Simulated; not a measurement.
# LiCu2O2: parallel and opposed starts, part 2 of 5

Wanted: the moments of LiCu2O2 and the energy of each order that was tried.

Plane-wave spin-polarised DFT; first run at PBEsol with U = 6 eV on Cu d; each input names its own settings.

So far, largest site moment (μB): step 2 (order 1, typed as ferro ++++++++) 0.579.

### Step 3. Order 2, typed as antiferro ++−−+−+−

Level of this step: PBEsol with U = 6 eV on Cu d; plane-wave spin-polarised DFT, collinear, default PAW files, self-consistent single point.

Now an order with opposed moments, at the same cutoff and smearing.

The shells start from the occupation matrices of the lowest run so far, in the hope that the orders share one orbital state.

input.yaml

```yaml
crystal:
  lattice:
    - [5.66531787, 0.0, 0.0]
    - [0.0, 2.84846908, 0.0]
    - [0.0, 0.0, 12.35734477]
  atoms:
    - { symbol: Li, position: [0.87084595, 0.75, 0.42806636] }
    - { symbol: Li, position: [0.12915405, 0.25, 0.57193364] }
    - { symbol: Li, position: [0.37084595, 0.75, 0.07193364] }
    - { symbol: Li, position: [0.62915405, 0.25, 0.92806636] }
    - { symbol: Cu, position: [0.62130295, 0.25, 0.59739208], spin: 1.0 }
    - { symbol: Cu, position: [0.12130295, 0.25, 0.90260792], spin: 1.0 }
    - { symbol: Cu, position: [0.87869705, 0.75, 0.09739208], spin: -1.0 }
    - { symbol: Cu, position: [0.62125199, 0.25, 0.24327919], spin: -1.0 }
    - { symbol: Cu, position: [0.37874801, 0.75, 0.75672081], spin: 1.0 }
    - { symbol: Cu, position: [0.12125199, 0.25, 0.25672081], spin: -1.0 }
    - { symbol: Cu, position: [0.87874801, 0.75, 0.74327919], spin: 1.0 }
    - { symbol: Cu, position: [0.37869705, 0.75, 0.40260792], spin: -1.0 }
    - { symbol: O, position: [0.38283404, 0.75, 0.60700474] }
    - { symbol: O, position: [0.11716596, 0.25, 0.10700474] }
    - { symbol: O, position: [0.88283404, 0.75, 0.89299526] }
    - { symbol: O, position: [0.63619375, 0.25, 0.0924948] }
    - { symbol: O, position: [0.36380625, 0.75, 0.9075052] }
    - { symbol: O, position: [0.13619375, 0.25, 0.4075052] }
    - { symbol: O, position: [0.61716596, 0.25, 0.39299526] }
    - { symbol: O, position: [0.86380625, 0.75, 0.5924948] }
magnetization:
  spin_polarized: true
kpoints:
  mp_grid: { grid: [6, 12, 4] }
hamiltonian:
  xc: pbesol
  hubbard:
    occupation_matrices:
      a4_more:
        matrix:
          - [0.9803, 0.0022, 0.0, -0.001, 0.0]
          - [0.0022, 0.9977, 0.0, 0.0001, 0.0]
          - [0.0, 0.0, 0.998, 0.0, -0.0001]
          - [-0.001, 0.0001, 0.0, 0.9979, 0.0]
          - [0.0, 0.0, -0.0001, 0.0, 0.9947]
      a4_less:
        matrix:
          - [0.9771, 0.0026, 0.0, -0.0011, 0.0]
          - [0.0026, 0.9977, 0.0, 0.0001, 0.0]
          - [0.0, 0.0, 0.9954, 0.0, -0.037]
          - [-0.0011, 0.0001, 0.0, 0.9979, 0.0]
          - [0.0, 0.0, -0.037, 0.0, 0.4657]
      a5_more:
        matrix:
          - [0.9803, -0.0022, 0.0, -0.001, 0.0]
          - [-0.0022, 0.9977, 0.0, -0.0001, 0.0]
          - [0.0, 0.0, 0.998, 0.0, 0.0001]
          - [-0.001, -0.0001, 0.0, 0.9979, 0.0]
          - [0.0, 0.0, 0.0001, 0.0, 0.9947]
      a5_less:
        matrix:
          - [0.9771, -0.0026, 0.0, -0.0011, 0.0]
          - [-0.0026, 0.9977, 0.0, -0.0001, 0.0]
          - [0.0, 0.0, 0.9954, 0.0, 0.037]
          - [-0.0011, -0.0001, 0.0, 0.9979, 0.0]
          - [0.0, 0.0, 0.037, 0.0, 0.4657]
      a6_more:
        matrix:
          - [0.9803, -0.0022, 0.0, -0.001, 0.0]
          - [-0.0022, 0.9977, 0.0, -0.0001, 0.0]
          - [0.0, 0.0, 0.998, 0.0, 0.0001]
          - [-0.001, -0.0001, 0.0, 0.9979, 0.0]
          - [0.0, 0.0, 0.0001, 0.0, 0.9947]
      a6_less:
        matrix:
          - [0.9771, -0.0026, 0.0, -0.0011, 0.0]
          - [-0.0026, 0.9977, 0.0, -0.0001, 0.0]
          - [0.0, 0.0, 0.9954, 0.0, 0.037]
          - [-0.0011, -0.0001, 0.0, 0.9979, 0.0]
          - [0.0, 0.0, 0.037, 0.0, 0.4657]
      a7_more:
        matrix:
          - [0.9003, -0.0024, 0.0, -0.0003, 0.0]
          - [-0.0024, 0.9979, 0.0, -0.0001, 0.0]
          - [0.0, 0.0, 0.9979, 0.0, -0.0005]
          - [-0.0003, -0.0001, 0.0, 0.9951, 0.0]
          - [0.0, 0.0, -0.0005, 0.0, 0.9951]
      a7_less:
        matrix:
          - [0.8951, -0.0087, 0.0, -0.0006, 0.0]
          - [-0.0087, 0.9924, 0.0, -0.0003, 0.0]
          - [0.0, 0.0, 0.9929, 0.0, 0.0006]
          - [-0.0006, -0.0003, 0.0, 0.995, 0.0]
          - [0.0, 0.0, 0.0006, 0.0, 0.9949]
      a8_more:
        matrix:
          - [0.9003, -0.0024, 0.0, -0.0003, 0.0]
          - [-0.0024, 0.9979, 0.0, -0.0001, 0.0]
          - [0.0, 0.0, 0.9979, 0.0, -0.0005]
          - [-0.0003, -0.0001, 0.0, 0.9951, 0.0]
          - [0.0, 0.0, -0.0005, 0.0, 0.9951]
      a8_less:
        matrix:
          - [0.8951, -0.0087, 0.0, -0.0006, 0.0]
          - [-0.0087, 0.9924, 0.0, -0.0003, 0.0]
          - [0.0, 0.0, 0.9929, 0.0, 0.0006]
          - [-0.0006, -0.0003, 0.0, 0.995, 0.0]
          - [0.0, 0.0, 0.0006, 0.0, 0.9949]
      a9_more:
        matrix:
          - [0.9003, 0.0024, 0.0, -0.0003, 0.0]
          - [0.0024, 0.9979, 0.0, 0.0001, 0.0]
          - [0.0, 0.0, 0.9979, 0.0, 0.0005]
          - [-0.0003, 0.0001, 0.0, 0.9951, 0.0]
          - [0.0, 0.0, 0.0005, 0.0, 0.9951]
      a9_less:
        matrix:
          - [0.8951, 0.0087, 0.0, -0.0006, 0.0]
          - [0.0087, 0.9924, 0.0, 0.0003, 0.0]
          - [0.0, 0.0, 0.9929, 0.0, -0.0006]
          - [-0.0006, 0.0003, 0.0, 0.995, 0.0]
          - [0.0, 0.0, -0.0006, 0.0, 0.9949]
      a10_more:
        matrix:
          - [0.9003, 0.0024, 0.0, -0.0003, 0.0]
          - [0.0024, 0.9979, 0.0, 0.0001, 0.0]
          - [0.0, 0.0, 0.9979, 0.0, 0.0005]
          - [-0.0003, 0.0001, 0.0, 0.9951, 0.0]
          - [0.0, 0.0, 0.0005, 0.0, 0.9951]
      a10_less:
        matrix:
          - [0.8951, 0.0087, 0.0, -0.0006, 0.0]
          - [0.0087, 0.9924, 0.0, 0.0003, 0.0]
          - [0.0, 0.0, 0.9929, 0.0, -0.0006]
          - [-0.0006, 0.0003, 0.0, 0.995, 0.0]
          - [0.0, 0.0, -0.0006, 0.0, 0.9949]
      a11_more:
        matrix:
          - [0.9803, 0.0022, 0.0, -0.001, 0.0]
          - [0.0022, 0.9977, 0.0, 0.0001, 0.0]
          - [0.0, 0.0, 0.998, 0.0, -0.0001]
          - [-0.001, 0.0001, 0.0, 0.9979, 0.0]
          - [0.0, 0.0, -0.0001, 0.0, 0.9947]
      a11_less:
        matrix:
          - [0.9771, 0.0026, 0.0, -0.0011, 0.0]
          - [0.0026, 0.9977, 0.0, 0.0001, 0.0]
          - [0.0, 0.0, 0.9954, 0.0, -0.037]
          - [-0.0011, 0.0001, 0.0, 0.9979, 0.0]
          - [0.0, 0.0, -0.037, 0.0, 0.4657]
    sites:
      - { site: 4, l: d, u_eff: 6.0, starting_ns: [{ spin: up, occupation_matrix: a4_more }, { spin: down, occupation_matrix: a4_less }] }
      - { site: 5, l: d, u_eff: 6.0, starting_ns: [{ spin: up, occupation_matrix: a5_more }, { spin: down, occupation_matrix: a5_less }] }
      - { site: 6, l: d, u_eff: 6.0, starting_ns: [{ spin: up, occupation_matrix: a6_less }, { spin: down, occupation_matrix: a6_more }] }
      - { site: 7, l: d, u_eff: 6.0, starting_ns: [{ spin: up, occupation_matrix: a7_less }, { spin: down, occupation_matrix: a7_more }] }
      - { site: 8, l: d, u_eff: 6.0, starting_ns: [{ spin: up, occupation_matrix: a8_more }, { spin: down, occupation_matrix: a8_less }] }
      - { site: 9, l: d, u_eff: 6.0, starting_ns: [{ spin: up, occupation_matrix: a9_less }, { spin: down, occupation_matrix: a9_more }] }
      - { site: 10, l: d, u_eff: 6.0, starting_ns: [{ spin: up, occupation_matrix: a10_more }, { spin: down, occupation_matrix: a10_less }] }
      - { site: 11, l: d, u_eff: 6.0, starting_ns: [{ spin: up, occupation_matrix: a11_less }, { spin: down, occupation_matrix: a11_more }] }
scf:
  occupations: { method: fermi_dirac, width: 0.05 }
  lower_state_search: "off"
checkpoint:
  write: ground.run
  compress: false
  write_wavefunctions: false
  write_every: 100000
```

On the command line:

```bash
dft run input.yaml --threads 32 --pin off --max-ram 92160MiB --backend cuda --events-out ev --progress --plain --runs-dir out --max-vram 78GiB
```

Numbers of over 12 decimals in the logs are rounded to 6 here.

Log:

```text
[...]
GPU FFT provider: cuFFT
GPU libraries: cuBLAS 13.8.1, cuFFT 12.4.0, cuSOLVER 12.3.2
[...]
Crystal: 20 atoms, lattice volume = 199.416 Å³
Basis set: ecut = 420 eV, 3927 PW (Γ)
Bands: 132, of which v1, the nominal top of the filled ones, is band 106 counted from 1 (105 counted from 0)
Symmetry: 4 space group operations
[...]
k-points: 84 of 288 (time reversal used)
[...]
Starting moments: Σ|m| = 8 μB on 8 of 20 sites
Starting magnetic order: antiferromagnet; an inversion exchanges its spin sublattices: spin-degenerate at every k-point
[...]
GPU buffer pool allocated for 72000 grid points (all kernels)
[...]
SCF iter   1: F=—  HF=-58001.866668 eV  |F-HF|=—  |Δ(HF+E_count)|=         —  Δρ=8.49e-2 (↑8.49e-2 ↓8.49e-2)  dr2=1.82e1  dr2_m=9.07e0  M=0.000 μB ∫|m|=4.258 μB  β_m=0.30  ethr=3.10e-3  ⟨swp⟩=5.7  Hψ=74158  notcnv=0  defer=305
[...]
spin=Collinear: Resta preconditioning applied to the charge; magnetization (m = ρ↑ − ρ↓) channel mixes plain (no charge-response kernel on spin).
SCF iter   2: F=—  HF=-57999.944865 eV  |F-HF|=—  |Δ(HF+E_count)|=    1.92e0  Δρ=5.29e-2 (↑5.29e-2 ↓5.29e-2)  dr2=3.80e0  dr2_m=4.42e0  M=-0.000 μB ∫|m|=4.358 μB  β_m=0.30  ethr=3.10e-3  ⟨swp⟩=2.2  Hψ=36008  notcnv=0  defer=2854
[...]
SCF iter  16: F=-58000.618484 eV  HF=-58000.618484 eV  |F-HF|=5.10e-8  |Δ(HF+E_count)|=   4.78e-9  Δρ=2.91e-6 (↑2.91e-6 ↓2.91e-6)  dr2=6.39e-8  dr2_m=1.60e-9  M=-0.000 μB ∫|m|=4.360 μB  ethr=4.72e-11  ⟨swp⟩=2.1  Hψ=40666  notcnv=0
SCF 1 converged in 16 iterations: F = -58000.618484 eV  dr2 = 6.39e-8
[...]
SCF converged after 16 iterations
Magnetization: -0.0000 μB (106.0000 up, 106.0000 down)
Absolute magnetization: 4.3112 μB (∫|ρ↑−ρ↓|, with the PAW one-centre terms)
[...]
Per-site moments (μB) at R_I (Å): [(-0.00741383, 0.838320), (0.00741383, 0.838320), (-0.00741383, 0.838320), (0.00741383, 0.838320), (0.579107, 0.811248), (0.579107, 0.811248), (-0.579108, 0.811248), (-0.020557, 0.763223), (0.020557, 0.763223), (-0.020557, 0.763223), (0.020557, 0.763223), (-0.579108, 0.811248), (0.186327, 0.763223), (-0.186327, 0.763223), (0.186327, 0.763223), (-0.178670, 0.769402), (0.178670, 0.769402), (-0.178670, 0.769402), (-0.186327, 0.763223), (0.178670, 0.769402)]
Free energy (F): -58000.618484 eV
[...]
Internal energy: -58000.618468 eV  (E = F + TS)
E sigma→0 (E₀):  -58000.618476 eV
Entropy (-TS):   -0.000015 eV (-0.001 meV/atom)
Fermi energy:    10.090110 eV
[...]
--- Specified on-site occupations, and those of the state reported ---
  electrons in the specified blocks: 76.6360 specified, 76.6507 found
  site 5 (l=d) ↓: largest change of an orbital's occupation 0.0007; electrons 4.4338 specified, 4.4352 found; spectral distance 0.0008
[...]
site 11 (l=d) ↑: largest change of an orbital's occupation 0.0007; electrons 4.4338 specified, 4.4352 found; spectral distance 0.0008
[...]
and 8 further, of a largest change up to 0.0005
Occupation matrices written to <dir>
```

It took 6.4 s on 1 × NVIDIA GB200 with 32 threads of Arm Neoverse V2, shared host; peak memory 1.7 GiB.

Site moment by atom:

| atom | site moment (μB) |
| --- | --- |
| Li1 | -0.007 |
| Li2 | 0.007 |
| Li3 | -0.007 |
| Li4 | 0.007 |
| Cu5 | 0.579 |
| Cu6 | 0.579 |
| Cu7 | -0.579 |
| Cu8 | -0.021 |
| Cu9 | 0.021 |
| Cu10 | -0.021 |
| Cu11 | 0.021 |
| Cu12 | -0.579 |
| O13 | 0.186 |
| O14 | -0.186 |
| O15 | 0.186 |
| O16 | -0.179 |
| O17 | 0.179 |
| O18 | -0.179 |
| O19 | -0.186 |
| O20 | 0.179 |

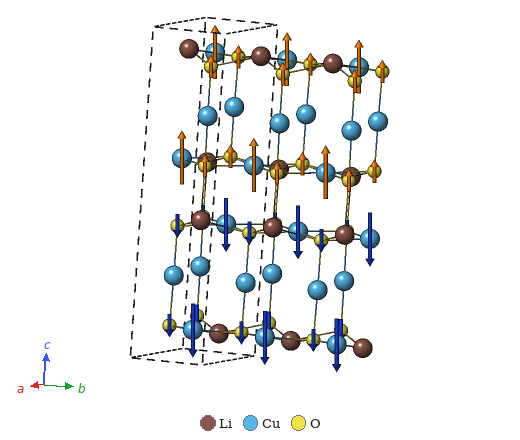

Site moment as arrows, the longest 0.579 μB. Up and down stand for the sign. Arrows give size and sign along the axis of quantisation, drawn up and down the page. Each arrow also spans its atom, so small moments look longer than they are. The two directions have two colours. 1×3×1 cells are drawn.

The run ends antiferromagnetic, with moments up to 0.579 μB; some typed moments fell under 0.15 μB, 0.127 meV an atom below the first run in free energy.

(Continued in part 3 of 5.)

[Logs and program files are shortened in this print: banners, set-up blocks, solver, clock and traceback lines can be left out without a mark of their own.]

[Logs are printed without paths, hosts, clocks, repeated set-up lines and the standing remarks that a program may print on its own settings, such as how far it seeks lower states.]

[Hosts, paths, dates, database ids (printed as entryN), source tags and the programs' standing remarks are cut or masked in the printed files.]

[Where a cell is said to come from a database of computed structures, the database is the Materials Project.]
